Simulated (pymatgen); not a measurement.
# X-ray powder lines of CoPS₃

CoPS₃ is monoclinic, space group C2/m (No. 12). What is shown is a simulation from the crystal structure: Co Kα₁ radiation (1.7890 Å), from 5° to 50°, kinematic theory, a B factor of 0.4 Å². Lines under 0.5 % of the strongest are left out.

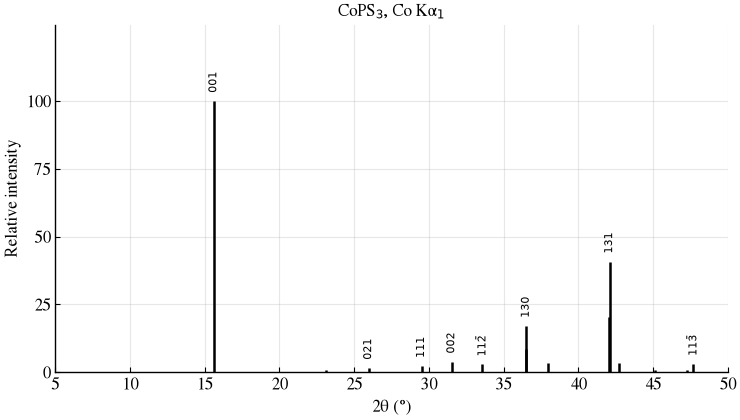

## Questions

1. What d belongs to the highest line, at 2θ = 15.62°?
2. Where would the line at 42.10° stand with Cr Kα radiation (2.291 Å)?

## Answers

1. d = λ / (2 sin θ) = 1.7890 / (2 × sin 7.810°) = 6.583 Å; the planes are (001).
2. The spacing stays at 2.490 Å, so sin θ = 2.291 / (2 × 2.490) = 0.4600 and 2θ = 54.8°.

The run (pymatgen, X-ray powder pattern, CoPS3) took 1.4 s on 1 thread of Arm Neoverse V2, shared host.
